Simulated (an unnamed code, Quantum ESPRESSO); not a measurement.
## AlN (Fm-3m): converging a phonon run

Wanted: convergence of the phonon frequencies of AlN (Fm-3m).

Calculated with Quantum ESPRESSO 7.5; DFT LDA, scalar-relativistic, plane waves, PseudoDojo norm-conserving pseudopotentials.

### Step 1. The starting structure

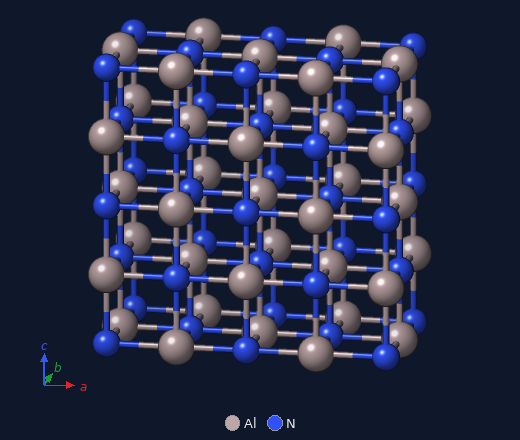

Start, viewed slightly off an axis; aluminium light grey, nitrogen blue. 2×1×2 cells are drawn. This picture shows the conventional cell, with its axes. Some periodic images of atoms are drawn too.

Coordinates:

```
CELL_PARAMETERS angstrom
-2.03452 0.00000 2.03452
0.00000 2.03452 2.03452
-2.03452 2.03452 0.00000
ATOMIC_POSITIONS crystal
Al 0.50000 0.50000 0.50000
N 0.00000 0.00000 0.00000
```

### Step 2. A first look

Before anything dear is run, a loose run with smearing shows whether this is a metal and how far the cell is from rest.

The input, probe.in:

```
&CONTROL
  calculation = 'scf'
  prefix      = 'x'
  outdir      = './tmp'
  pseudo_dir  = './pseudo'
  tprnfor     = .true.
  tstress     = .true.
  verbosity   = 'high'
/
&SYSTEM
  ibrav       = 2
  celldm(1)   = 7.68936363
  nat         = 2
  ntyp        = 2
  ecutwfc     = 84.0
  occupations = 'smearing'
  smearing    = 'gaussian'
  degauss     = 0.01
/
&ELECTRONS
  conv_thr         = 1.0d-07
  mixing_beta      = 0.7
  electron_maxstep = 100
/
ATOMIC_SPECIES
 Al     26.9815  Al.upf
 N      14.0070  N.upf
ATOMIC_POSITIONS crystal
 Al     0.500000000   0.500000000   0.500000000
 N      0.000000000   0.000000000   0.000000000
K_POINTS automatic
 8 8 8 0 0 0
```

On the command line:

```console
OMP_NUM_THREADS=1 mpirun -n 2 pw.x -nk 2 -in probe.in > probe.out
```

The program printed:

```text
[banners, grids, parts of the stress and lines that vanish by symmetry left out]
Program PWSCF v.7.5
     bravais-lattice index     =            2
     lattice parameter (alat)  =       7.6894  a.u.
[...]
kinetic-energy cutoff     =      84.0000  Ry
     charge density cutoff     =     336.0000  Ry
     scf convergence threshold =      1.0E-07
[...]
Exchange-correlation= SLA  PW   NOGX NOGC
                           (   1   4   0   0   0   0   0)
[...]
48 Sym. Ops., with inversion, found
[...]
(     0          1          0      )
                  (     0          0          1      )
[...]
(  0.0000000  1.0000000  0.0000000 )
                  (  0.0000000  0.0000000  1.0000000 )
[...]
(     1          0         -1      )
                  (     0          0         -1      )
[...]
(  0.0000000 -1.0000000  0.0000000 )
[...]
(     0          1         -1      )
                  (     0          1          0      )
[...]
( -1.0000000  0.0000000  0.0000000 )
                  (  0.0000000  1.0000000  0.0000000 )
[...]
number of k points=    29  Gaussian smearing, width (Ry)=  0.0100
[...]
End of self-consistent calculation
[...]
the Fermi energy is    12.6453 ev
!    total energy              =     -25.67091332 Ry
[...]
convergence has been achieved in   8 iterations
[...]
atom    1 type  1   force =     0.00000000    0.00000000   -0.00000000
     atom    2 type  2   force =     0.00000000    0.00000000    0.00000000
[...]
Total force =     0.000000     Total SCF correction =     0.000000
[...]
total   stress  (Ry/bohr**3)                   (kbar)     P=     -122.34
[...]
XML data file, charge density, pseudopotentials, collected wavefunctions

   JOB DONE.
```

Wall time 4.8 s (2 MPI ranks of Arm Neoverse N1, shared host); 7.4 s of CPU time.

Numbers from this step:

```yaml
volume_per_atom: 8.421 Å³
pressure: -12.23 GPa
gap_on_the_k_mesh: 4.303 eV
```

A gap of 4.3 eV opens on this mesh, so the crystal is taken as an insulator; the start stands at -12 GPa.

### Step 3. Relaxing the cell and atoms

The harmonic expansion starts where the forces on the atoms vanish, and stress shifts the frequencies, so cell and atoms are relaxed with tight thresholds.

The input, relax.in:

```
&CONTROL
  calculation   = 'vc-relax'
  prefix        = 'x'
  outdir        = './tmp'
  pseudo_dir    = './pseudo'
  tprnfor       = .true.
  tstress       = .true.
  forc_conv_thr = 2.0d-05
  etot_conv_thr = 1.0d-07
  nstep         = 40
/
&SYSTEM
  ibrav       = 2
  celldm(1)   = 7.68936363
  nat         = 2
  ntyp        = 2
  ecutwfc     = 84.0
  occupations = 'fixed'
  nbnd        = 6
/
&ELECTRONS
  conv_thr         = 1.0d-11
  mixing_beta      = 0.7
  electron_maxstep = 100
/
&IONS
/
&CELL
  press_conv_thr = 0.1
/
ATOMIC_SPECIES
 Al     26.9815  Al.upf
 N      14.0070  N.upf
ATOMIC_POSITIONS crystal
 Al     0.500000000   0.500000000   0.500000000
 N      0.000000000   0.000000000   0.000000000
K_POINTS automatic
 8 8 8 0 0 0
```

On the command line:

```console
OMP_NUM_THREADS=1 mpirun -n 2 pw.x -nk 2 -in relax.in > relax.out
```

The program printed:

```text
[banners, grids, parts of the stress and lines that vanish by symmetry left out]
[banner, memory and clock lines left out]
Program PWSCF v.7.5

[...]
kinetic-energy cutoff     =      84.0000  Ry
     charge density cutoff     =     336.0000  Ry
     scf convergence threshold =      1.0E-11
[...]
energy convergence thresh.=      1.0E-07
     force convergence thresh. =      2.0E-05
     press convergence thresh. =      1.0E-01
     Exchange-correlation= SLA  PW   NOGX NOGC
                           (   1   4   0   0   0   0   0)
[...]
48 Sym. Ops., with inversion, found
[...]
number of k points=    29
[...]
End of self-consistent calculation
[...]
highest occupied, lowest unoccupied level (ev):    10.6355   14.9388
!    total energy              =     -25.67091333 Ry
[...]
convergence has been achieved in  13 iterations
[...]
atom    1 type  1   force =    -0.00000000   -0.00000000    0.00000000
     atom    2 type  2   force =     0.00000000    0.00000000    0.00000000
     Total force =     0.000000     Total SCF correction =     0.000000
[...]
total   stress  (Ry/bohr**3)                   (kbar)     P=     -122.03
[...]
number of bfgs steps    =   0
[...]
CELL_PARAMETERS (alat=  7.68936363)
[...]
ATOMIC_POSITIONS (crystal)
Al               0.5000000000        0.5000000000        0.5000000000
N                0.0000000000        0.0000000000        0.0000000000
[...]
New effective cutoffs (rho, wfc):  348.14   87.59
[...]
End of self-consistent calculation
[...]
highest occupied, lowest unoccupied level (ev):    11.5298   16.4373
!    total energy              =     -25.67303946 Ry
[...]
convergence has been achieved in  12 iterations
[...]
atom    1 type  1   force =     0.00000000    0.00000000    0.00000000
     atom    2 type  2   force =     0.00000000   -0.00000000   -0.00000000
     Total force =     0.000000     Total SCF correction =     0.000000
[...]
total   stress  (Ry/bohr**3)                   (kbar)     P=       40.18
[...]
number of bfgs steps    =   1
[...]
CELL_PARAMETERS (alat=  7.68936363)
[...]
ATOMIC_POSITIONS (crystal)
Al               0.5000000000        0.5000000000        0.5000000000
N               -0.0000000000       -0.0000000000       -0.0000000000
[...]
New effective cutoffs (rho, wfc):  344.63   86.71
[...]
End of self-consistent calculation
[...]
highest occupied, lowest unoccupied level (ev):    11.3091   16.0673
!    total energy              =     -25.67324409 Ry
[...]
convergence has been achieved in   9 iterations
[...]
atom    1 type  1   force =     0.00000000    0.00000000    0.00000000
     atom    2 type  2   force =     0.00000000   -0.00000000    0.00000000
     Total force =     0.000000     Total SCF correction =     0.000000
[...]
total   stress  (Ry/bohr**3)                   (kbar)     P=       -2.84
[...]
number of bfgs steps    =   2
[...]
CELL_PARAMETERS (alat=  7.68936363)
[...]
ATOMIC_POSITIONS (crystal)
[...]
New effective cutoffs (rho, wfc):  344.86   86.76
[...]
End of self-consistent calculation
[...]
highest occupied, lowest unoccupied level (ev):    11.3237   16.0918
!    total energy              =     -25.67324517 Ry
[...]
convergence has been achieved in   8 iterations
[...]
atom    1 type  1   force =     0.00000000    0.00000000    0.00000000
     atom    2 type  2   force =    -0.00000000   -0.00000000    0.00000000
     Total force =     0.000000     Total SCF correction =     0.000000
[...]
total   stress  (Ry/bohr**3)                   (kbar)     P=       -0.06
[...]
number of bfgs steps    =   3
[...]
small trust_radius: resetting bfgs history
[...]
CELL_PARAMETERS (alat=  7.68936363)
[...]
ATOMIC_POSITIONS (crystal)
[...]
New effective cutoffs (rho, wfc):  344.87   86.77
[...]
End of self-consistent calculation
[...]
highest occupied, lowest unoccupied level (ev):    11.3241   16.0925
!    total energy              =     -25.67324517 Ry
[...]
convergence has been achieved in   5 iterations
[...]
atom    1 type  1   force =     0.00000000    0.00000000    0.00000000
     atom    2 type  2   force =     0.00000000    0.00000000    0.00000000
     Total force =     0.000000     Total SCF correction =     0.000000
[...]
total   stress  (Ry/bohr**3)                   (kbar)     P=        0.02
[...]
bfgs converged in   5 scf cycles and   4 bfgs steps
[...]
End of BFGS Geometry Optimization
     Final enthalpy           =     -25.6732451748 Ry
     File ./tmp/x.bfgs deleted, as requested
[...]
CELL_PARAMETERS (alat=  7.68936363)
[...]
ATOMIC_POSITIONS (crystal)
Al               0.5000000000        0.5000000000        0.5000000000
N                0.0000000000        0.0000000000       -0.0000000000
[...]
Final scf calculation at the relaxed structure.
[...]
kinetic-energy cutoff     =      84.0000  Ry
     charge density cutoff     =     336.0000  Ry
     scf convergence threshold =      1.0E-13
[...]
press convergence thresh. =      1.0E-01
     Exchange-correlation= SLA  PW   NOGX NOGC
                           (   1   4   0   0   0   0   0)
[...]
48 Sym. Ops., with inversion, found
[...]
number of k points=    29
[...]
c_bands:  1 eigenvalues not converged
     c_bands:  1 eigenvalues not converged
     c_bands:  1 eigenvalues not converged
     c_bands:  1 eigenvalues not converged
     c_bands:  1 eigenvalues not converged
     c_bands:  1 eigenvalues not converged
     c_bands:  1 eigenvalues not converged
[...]
End of self-consistent calculation
[...]
highest occupied, lowest unoccupied level (ev):    11.3241   16.0925
!    total energy              =     -25.67323952 Ry
[...]
convergence has been achieved in  16 iterations
[...]
atom    1 type  1   force =    -0.00000000   -0.00000000    0.00000000
     atom    2 type  2   force =     0.00000000    0.00000000    0.00000000
     Total force =     0.000000     Total SCF correction =     0.000000
[...]
total   stress  (Ry/bohr**3)                   (kbar)     P=       -0.07
[...]
XML data file, charge density, pseudopotentials, collected wavefunctions
```

Run time: 22 s. Hardware: 2 MPI ranks; 40 s of CPU time.

Relaxation path:

```csv
step,energy less that of the first step (eV),largest force (eV/Å),pressure (GPa),volume (Å³)
1,0.0000,0.0000,-12.20,16.84
2,-0.0289,0.0000,4.02,15.82
3,-0.0317,0.0000,-0.28,16.06
4,-0.0317,0.0000,-0.01,16.04
5,-0.0317,0.0000,0.00,16.04
6,-0.0316,0.0000,-0.01,16.04
```

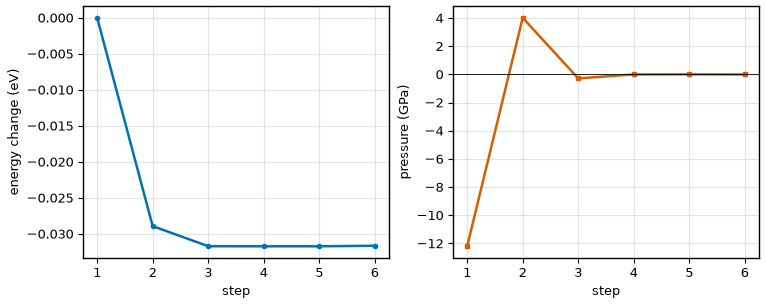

Energy and pressure along the relaxation.

```csv
"conventional cell, symmetrised",before,after,change
a (Å),4.069,4.004,-1.6 %
b (Å),4.069,4.004,-1.6 %
c (Å),4.069,4.004,-1.6 %
volume (Å³/atom),8.42,8.02,-4.8 %
```

Final coordinates:

```
Al N
1.0
    -2.00176    0.00000    2.00176
     0.00000    2.00176    2.00176
    -2.00176    2.00176    0.00000
Al N
1 1
Direct
  0.50000 0.50000 0.50000
  0.00000 0.00000 0.00000
```

The last row of the table of steps is pw.x's closing run on a basis chosen anew for the final cell, so its energy can jump.

This step gave:

| Quantity | Value |
| --- | --- |
| volume per atom | 8.021 Å³ |
| pressure | -0.007000 GPa |
| gap on the k-mesh | 4.768 eV |

The volume changes by -4.8 % from the cell with which this run began.

### Step 4. Self-consistent run for the response

The response is built on this ground state, so it is converged far tighter than an energy would need. With a gap, occupations are fixed, which also allows the response to an electric field.

The input, scf.in:

```
&CONTROL
  calculation = 'scf'
  prefix      = 'x'
  outdir      = './tmp'
  pseudo_dir  = './pseudo'
  tprnfor     = .true.
  tstress     = .true.
/
&SYSTEM
  ibrav       = 2
  celldm(1)   = 7.56554135
  nat         = 2
  ntyp        = 2
  ecutwfc     = 84.0
  occupations = 'fixed'
  nbnd        = 6
/
&ELECTRONS
  conv_thr         = 1.0d-12
  mixing_beta      = 0.7
  electron_maxstep = 100
/
ATOMIC_SPECIES
 Al     26.9815  Al.upf
 N      14.0070  N.upf
ATOMIC_POSITIONS crystal
 Al     0.500000000   0.500000000   0.500000000
 N      0.000000000   0.000000000   0.000000000
K_POINTS automatic
 8 8 8 0 0 0
```

On the command line:

```console
OMP_NUM_THREADS=1 mpirun -n 2 pw.x -nk 2 -in scf.in > scf.out
```

The program printed:

```text
[banners, grids, parts of the stress and lines that vanish by symmetry left out]
[banner, memory and clock lines left out]
Program PWSCF v.7.5

[...]
kinetic-energy cutoff     =      84.0000  Ry
     charge density cutoff     =     336.0000  Ry
     scf convergence threshold =      1.0E-12
[...]
Exchange-correlation= SLA  PW   NOGX NOGC
                           (   1   4   0   0   0   0   0)
[...]
48 Sym. Ops., with inversion, found
[...]
number of k points=    29
[...]
End of self-consistent calculation
[...]
highest occupied, lowest unoccupied level (ev):    11.3241   16.0925
!    total energy              =     -25.67323952 Ry
[...]
convergence has been achieved in  19 iterations
[...]
atom    1 type  1   force =    -0.00000000    0.00000000   -0.00000000
     atom    2 type  2   force =     0.00000000    0.00000000    0.00000000
     Total force =     0.000000     Total SCF correction =     0.000000
[...]
total   stress  (Ry/bohr**3)                   (kbar)     P=       -0.07
[...]
XML data file, charge density, pseudopotentials, collected wavefunctions
```

The job ended after 7.1 s (2 MPI ranks).

The cell stands at -0.0070 GPa, close enough for phonons.

(Part 1 of 5 ends here.)

[Host names and launcher messages were left out of these logs when they were recorded.]

[Logs are printed without paths, hosts, clocks, repeated set-up lines and the standing remarks that a program may print on its own settings, such as how far it seeks lower states.]

[Hosts, paths, dates, database ids (printed as entryN), source tags and the programs' standing remarks are cut or masked in the printed files.]
